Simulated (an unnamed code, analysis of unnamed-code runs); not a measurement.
## Where O_i (8-fold void) puts its levels in the gap of Al2O3 (R-3c)

Aim: at which Fermi levels does O_i (8-fold void) in Al2O3 (R-3c) change its charge? The model is a cell of 80 host atoms with 1 O put in.

Program: the unnamed code. Level of theory: place-levels on PBE runs: charge-transition levels and formation energies with image-charge correction and potential alignment at the atomic sites; PAW set soft_1. Results are calculated unless marked as measured.

**Measured values to reproduce.**

“Multi-petahertz electron interference in Cr:Al2O3 solid-state material” (2018, pmc:5906618) quotes from earlier work for Al2O3, alpha (corundum) (high-purity reference sample): band gap (optical band gap of host from absorption) 8.7 eV [literature value quoted for a high-purity sample; optical absorption edge, temperature …].

### 1. Set-up

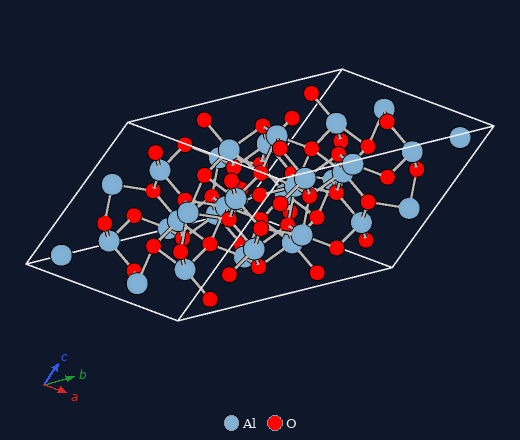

Start, viewed slightly off an axis; aluminium light blue, oxygen red. Bonds to atoms that aren't drawn are left out.

The cell holds 81 atoms: 32 Al and 49 O. Cell: a = 10.361 Å, b = 10.361 Å, c = 10.361 Å, α = 55.3°, β = 55.3°, γ = 55.3°. It derives from Al2O3 (space group R-3c). Nearest the centre at fractional (0.495, 0.496, 0.009): O81 at 0.00 Å, Al63 at 1.94 Å, Al12 at 1.94 Å, O47 at 1.94 Å, O10 at 1.94 Å, O28 at 2.00 Å, O59 at 2.00 Å, O75 at 2.05 Å.

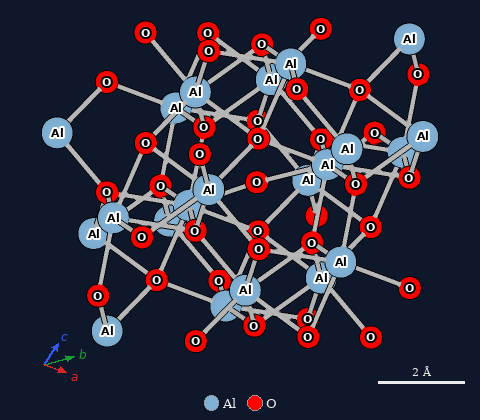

The atoms within 5 Å of the centre.

The host's dielectric constants go in as inputs: (3.29, 3.29, 3.26) for the electrons alone, (9.66, 9.66, 11.75) with the ions, from a response run on this crystal (DFPT, PBEsol) at that run's own cell.

The cell's shortest repeat is 9.6 Å.

### 2. Charge states

A transition level is the Fermi level at which two charge states cost the same, so each charge needs its own total energy, at its own relaxed structure.

Each atom starts 0.05 Å or so off its site in a random direction. Forces are taken at the zone centre alone. The cell holds 1 electron more than the neutral one, with a uniform background that keeps it neutral on the whole. The electron count is odd, so at least one spin is unpaired; this run locks the moment at 1 μB.

The sampling was tested on the host first: at the k-points planned (1x1x1 Gamma-centred) its energy lies 0.006 eV an atom from the dense-mesh value, under the bound of 0.02 eV set for this test; that bounds the host's error, not the defect's.

One state's input; the others differ in charge, spin, start and seed, and in occupations where the table says so.

The input, qm1_M1.relax_smeared/input.yaml:

```yaml
crystal:
  lattice:
    - [4.80788353, 2.77583285, 8.7484142]
    - [-4.80788353, 2.77583285, 8.7484142]
    - [0.0, -5.5516657, 8.7484142]
  atoms:
    - { symbol: Al, position: [0.32394385, 0.32394385, 0.32394385] }
    - { symbol: Al, position: [0.42605615, 0.42605615, 0.42605615] }
[... 3 atom lines left out ...]
    - { symbol: O, position: [0.47192543, 0.125, 0.27807457] }
[... 3 atom lines left out ...]
    - { symbol: O, position: [0.27807457, 0.47192543, 0.125] }
[... 1 atom line left out ...]
    - { symbol: Al, position: [0.42605615, 0.42605615, 0.92605615] }
[... 11 atom lines left out ...]
    - { symbol: Al, position: [0.17605615, 0.67605615, 0.17605615] }
    - { symbol: O, position: [0.22192543, 0.52807457, 0.375] }
[... 2 atom lines left out ...]
    - { symbol: O, position: [0.375, 0.72192543, 0.02807457] }
[... 2 atom lines left out ...]
    - { symbol: Al, position: [0.32394385, 0.82394385, 0.82394385] }
[... 4 atom lines left out ...]
    - { symbol: O, position: [0.47192543, 0.625, 0.77807457] }
[... 2 atom lines left out ...]
    - { symbol: O, position: [0.125, 0.77807457, 0.97192543] }
[... 4 atom lines left out ...]
    - { symbol: Al, position: [0.67605615, 0.17605615, 0.17605615] }
[... 2 atom lines left out ...]
    - { symbol: O, position: [0.52807457, 0.375, 0.22192543] }
    - { symbol: O, position: [0.875, 0.22192543, 0.02807457] }
[... 2 atom lines left out ...]
    - { symbol: Al, position: [0.82394385, 0.32394385, 0.82394385] }
[... 7 atom lines left out ...]
    - { symbol: O, position: [0.625, 0.27807457, 0.97192543] }
[... 3 atom lines left out ...]
    - { symbol: Al, position: [0.57394385, 0.57394385, 0.07394385] }
[... 10 atom lines left out ...]
    - { symbol: Al, position: [0.67605615, 0.67605615, 0.67605615] }
    - { symbol: O, position: [0.72192543, 0.52807457, 0.875] }
[... 1 atom line left out ...]
    - { symbol: O, position: [0.52807457, 0.875, 0.72192543] }
[... 3 atom lines left out ...]
    - { symbol: O, position: [0.494839, 0.495925, 0.009237] }
  host:
    repeats: [2, 2, 2]
    atoms:
      - { symbol: Al, position: [0.64788771, 0.64788771, 0.64788771] }
      - { symbol: Al, position: [0.85211229, 0.85211229, 0.85211229] }
      # ... 8 more atoms of the perfect host
total_charge: -1
basis:
  ecutwfc: 420
  xc_grid: 2
hamiltonian:
  xc: pbe
  pseudopotentials: { kind: paw, paw: { folder: soft_1 } }
kpoints:
  mp_grid: { grid: [1, 1, 1] }
magnetization:
  spin_polarized: true
  initial_magnetization: 1
  spin_locking: { lock_magnetization: hard }
scf:
  occupations: { method: fermi_dirac, width: 0.01 }
  max_iter: 60
output:
  forces: true
  charged_corrections:
    epsilon: [3.29, 3.29, 3.26]
    static_epsilon: [9.66, 9.66, 11.75]
    defect_position: [0.494839, 0.495925, 0.009237]
relax:
  f_tol: 0.01
  max_steps: 80
  random_displacement: { amplitude: 0.05, seed: 7954 }
checkpoint:
  write: "../qm1_M1.relax_smeared.run"
  compress: false
  write_wavefunctions: true
  write_every: 100000
```

Run with:

```
$ dft run input.yaml --threads 4 --pin off --max-ram 7536MiB --backend cpu --events-out ev --progress --plain --runs-dir out
```

The run of this state that the levels use, under PBE:

The input, qm1_M1.point/input.yaml:

```yaml
crystal:
  checkpoint: "../qm1_M1.relax_smeared.run"
  host: checkpoint
total_charge: -1
basis:
  ecutwfc: 420
  xc_grid: 2
hamiltonian:
  xc: pbe
  pseudopotentials: { kind: paw, paw: { folder: soft_1 } }
kpoints:
  mp_grid: { grid: [1, 1, 1] }
magnetization:
  spin_polarized: true
  initial_magnetization: 1
  spin_locking: { lock_magnetization: hard }
scf:
  occupations: { method: fermi_dirac, width: 0.01 }
  max_iter: 60
output:
  forces: true
  eigenvalues: true
  charged_corrections:
    epsilon: [3.29, 3.29, 3.26]
    static_epsilon: [9.66, 9.66, 11.75]
    defect_position: [0.494839, 0.495925, 0.009237]
  eigenstates: { localisation: true }
  populations: true
  efg: {}
checkpoint:
  read: "../qm1_M1.relax_smeared.run"
  write: "../qm1_M1.point.run"
  compress: false
  write_wavefunctions: false
  write_every: 100000
```

Relaxations under PBE at the zone centre alone; times on 4 threads of Arm Neoverse V1, shared host:

| charge | moment (μB) | occupations | outcome | steps | largest displacement against the far atoms (Å) | time |
| --- | --- | --- | --- | --- | --- | --- |
| −1 | 1 | fermi-dirac | converged | 23 | 1.14 | 3.9 min |
| 0 | 0 | fermi-dirac | converged | 22 | 1.25 | 2 min |
| 0 | 2 | fermi-dirac | converged | 6 | 0.17 | 61 s |

Single points under PBE at the zone centre alone; times on 4 threads of Arm Neoverse V1, shared host:

| charge | moment (μB) | occupations | outcome | time |
| --- | --- | --- | --- | --- |
| −1 | 1 | fermi-dirac | converged | 18 s |
| 0 | 0 | fermi-dirac | converged | 6 s |
| 0 | 2 | fermi-dirac | converged | 19 s |

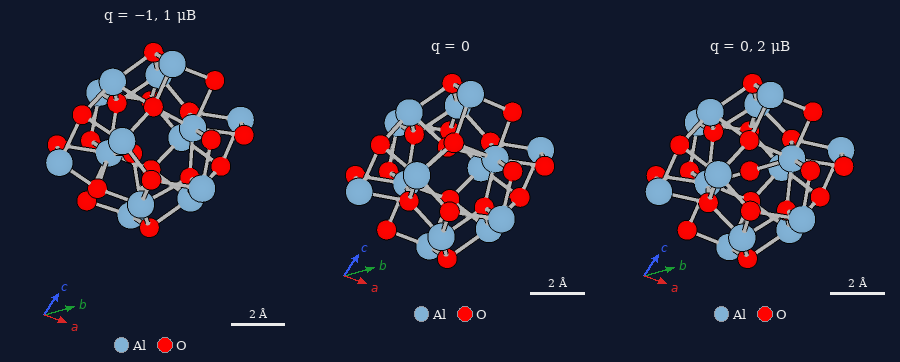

The structures near the centre after relaxation with PBE, by charge.

Distances (Å) from O81 to the nearest atoms after relaxation with PBE:

| charge | moment (μB) | 1. | 2. | 3. | 4. | 5. | 6. |
| --- | --- | --- | --- | --- | --- | --- | --- |
| −1 | 1 | Al 1.86 | Al 1.87 | O 1.90 | Al 2.00 | O 2.18 | O 2.34 |
| 0 | 0 | O 1.47 | Al 1.87 | Al 1.94 | O 2.25 | Al 2.27 | O 2.47 |
| 0 | 2 | Al 1.89 | Al 1.89 | O 2.16 | O 2.16 | O 2.16 | O 2.16 |

### 3. Placing the levels, PBE

A charged cell interacts with its images and the background, and its potential has another zero than the host's. place-levels removes the first by a point-charge model, screened by the static dielectric constant since the ions have relaxed around the charge, and the second by comparing potentials at atoms far from the defect.

The host is a run of the defect-free crystal in the same cutoffs, grids and k-points, so that basis and sampling errors cancel in part in the differences. The host is run in a cell of 10 atoms on a matching mesh. Its band edges are searched through the zone by a band path, so the gap is smaller than, or equal to, that on the mesh. Chemical potentials are energies per atom of O (O2 molecule), run with the same functional and cutoff.

The input, levels.point.yaml:

```yaml
host:
  run: host.point.run
states: [qm1_M1.point.run, q0.point.run, q0_M2.point.run]
geometry_from:
  qm1_M1.point.run: qm1_M1.relax_smeared.run
  q0.point.run: q0.relax_smeared.run
  q0_M2.point.run: q0_M2.relax_smeared.run
  host.point.run: host.relax.run
chemical_potentials:
  O:
    energy: -564.975157
    dataset: <sha256 of the dataset>
epsilon: [3.29, 3.29, 3.26]
static_epsilon: [9.66, 9.66, 11.75]
vertical:
  - { from: qm1_M1.point.run, to: qm1_M1.point_neutral.run }
```

Run with:

```
$ dft place-levels levels.point.yaml -- --threads 4 --pin off --max-ram 7536MiB
```

Numbers of over 12 decimals in the logs are rounded to 6 here.

Output:

```text
[... repeated set-up lines and file paths are left out, and long positions are rounded to six places ...]
(0/-1) 3.495 eV above the valence edge, 2.356 eV under the conduction edge
formation energy of charge 0: +3.739 eV with the Fermi level at the valence edge
formation energy of charge -1: +7.234 eV with the Fermi level at the valence edge
vertical -1 to 0: no energy, since no alignment is typed
  the change from vertical[0].from (qm1_M1.point.run) to vertical[0].to (qm1_M1.point_neutral.run): by its potential at epsilon [3.29, 3.29, 3.26] it stands at 0.624 0.308 0.945, with an rms radius of about 1.8 Å (0.7 1.2 1.2 Å across the planes of the cell's [...]
  edges by pbe, gap 5.851 eV; the host is sampled to repeats of 9.62 Å
  the defect's cells are sampled to repeats of 9.62 Å, like sampling
  charge 0: +0.000 eV for its dipole among its images, +0.052 omitted
  charge -1: -45107.2098 eV with its correction of +0.200 eV, at epsilon [9.66, 9.66, 11.75], aligned at sites: +0.1801 eV, mean over 28 atomic sites at or beyond 4.81 Å from the defect at [0.4948, 0.4959, 0.0092], with +0.002548 for the charge's moments and [...]
  charge 0: states[2] (q0_M2.point.run) stands 1.702 eV higher, with a moment of 2.00 μB against 0.00
  of states[1] (q0.point.run): its only k-point is the zone centre, where a defect's energies can be off by tenths of an eV or more: see "From the zone centre to a mesh" in the quickstart; [...]
  of states[0] (qm1_M1.point.run): its only k-point is the zone centre, where a defect's energies can be off by tenths of an eV or more: see "From the zone centre to a mesh" in the quickstart; [...]
  of states[2] (q0_M2.point.run): its only k-point is the zone centre, where a defect's energies can be off by tenths of an eV or more: see "From the zone centre to a mesh" in the quickstart; [...]
  of vertical[0].from (qm1_M1.point.run): its only k-point is the zone centre, where a defect's energies can be off by tenths of an eV or more: see "From the zone centre to a mesh" in the quickstart; [...]
  of vertical[0].to (qm1_M1.point_neutral.run): its only k-point is the zone centre, where a defect's energies can be off by tenths of an eV or more: see "From the zone centre to a mesh" in the quickstart; [...]
```

Elapsed: 0.3 s, on 4 threads of Arm Neoverse V1, shared host.

Levels between the charges placed, in eV above the valence top:

|  | gap (eV) | (0/−1) |
| --- | --- | --- |
| PBE | 5.85 | 3.49 |

Corrections by state:

| charge | moment (μB) | image terms and alignment (eV) | band filling (eV) | ε used | over the lowest of its charge, as the program ranks them, band filling apart (eV) |
| --- | --- | --- | --- | --- | --- |
| 0 | 0.0 | 0.000 | - | - | 0.000 |
| −1 | 1.0 | 0.200 | - | principal values (9.66, 9.66, 11.75) | 0.000 |
| 0 | 2.0 | 0.000 | - | - | 1.702 |

The charged structures listed were also run neutral, and place-levels reads from each pair, by the potential or the spins, how wide the charge is by which they differ; that can be the carrier of either run.

| charge | rms radius (Å) | spread where it is widest against the cell (Å) | wide from (Å) | reading |
| --- | --- | --- | --- | --- |
| −1 | 1.8 | 1.19 | 1.37 | narrow |

The neutral runs of these pairs need not share the spin of the lowest neutral state, and very wide values only mean spread over the cell.

From the program's caveats on the states, each cut to its opening words:

- charge 0, −1 (1 μB), 0 (2 μB): its only k-point is the zone centre, where a defect's energies can be off by tenths of an eV or more
- charge 0: the far atoms show a dipole or second moment of the defect's charge, for which the correction takes or leaves out 0.052 eV: further moments aren't read, and [...]
- charge 0: its displacements don't fall off away from the defect: farther atoms stand 0.014 Å off the host's places
- charge −1 (1 μB): the far atoms show a dipole or second moment of the defect's charge, for which the correction takes or leaves out 0.151 eV: further moments aren't read, and [...]
- charge −1 (1 μB): its displacements don't fall off away from the defect: farther atoms stand 0.023 Å off the host's places
- charge −1 (1 μB), 0 (2 μB): flagged: stability check not made
- charge 0 (2 μB): its displacements don't fall off away from the defect: farther atoms stand 0.013 Å off the host's places

Chemical potentials of the elements' reference phases, run alike. Formation energies (elemental references), with the Fermi level at the valence top and at the conduction bottom (gap 5.85 eV):

| charge | at valence top (eV) | at conduction bottom (eV) | correction included (eV) |
| --- | --- | --- | --- |
| 0 | 3.74 | 3.74 | 0.00 |
| −1 | 7.23 | 1.38 | 0.20 |

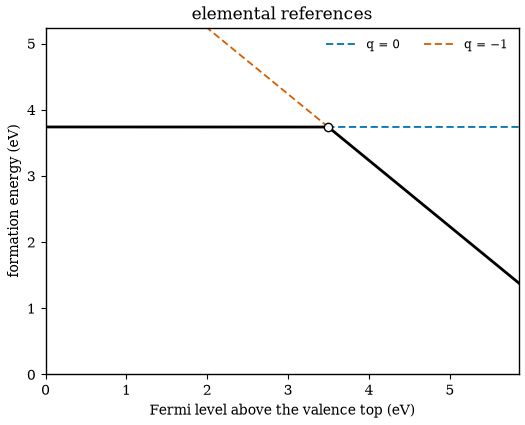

Formation energy against Fermi level; the thick line follows the lowest charge state and circles mark the transition levels.

### 4. Outcome

| Quantity | Value |
| --- | --- |
| gap of the host | 5.85 eV (PBE) |
| level (0/minus 1) | 3.49 eV above the valence top |
| lowest of the charges placed, just above the valence top (0.02 eV) | 0 |
| lowest of the charges placed, just below the conduction bottom (0.02 eV) | −1 |
| lowest formation energy at mid-gap of the charges run, elemental references | 3.74 eV |

What this shows: Of the charges placed (−1 and 0), the lowest changes at 3.49 eV (0/−1) above the valence top, in a gap of 5.85 eV. Charges above 0 and below −1 were not placed, so these runs say nothing of levels that involve them. States placed: 0 at 0 μB and 2 μB; −1 at 1 μB. Other spin states or structures, where not listed, weren't placed. At charge −1 and 0 the atom put in ends up to 1.2 Å from its starting place, so the name tells the start alone and the levels can join different sites. What this leaves open: sampling at the zone centre alone can move energies of charged and open-shell states by tenths of an eV or more in cells of this size; PBE makes the gap too small and tends to spread out bound carriers; where a gas molecule sets a chemical potential or the host's formation energy, its binding is uncorrected.

Computed beside measured:

| quantity | measured | PBE |
| --- | --- | --- |
| band gap (least gap of the host; the measured gap is an optical one, which needn't be the least gap) (eV) | 8.7 | 5.85 (-2.85 eV) |

Measured values from pmc:5906618 (2018).

Verdict: The band gap is off by -2.85 eV: a clear miss. Local and semilocal functionals usually give gaps below the measured ones. An optical gap can lie under the band gap by the exciton's binding. Zero-point and thermal motion shift the measured gap.

[Logs are printed without paths, hosts, clocks, repeated set-up lines and the standing remarks that a program may print on its own settings, such as how far it seeks lower states.]

[Hosts, paths, dates, database ids (printed as entryN), source tags and the programs' standing remarks are cut or masked in the printed files.]

[Where a table of states has a column of steps, it counts the stored structures, which are thinned; the runs took as many ionic steps or more.]

[A defect's name tells the site on which it was built; relaxed atoms can leave that site.]

[For some hosts the program warned that the k-mesh of the response run may be too coarse for force constants and the static dielectric constant; such warnings are not shown here.]
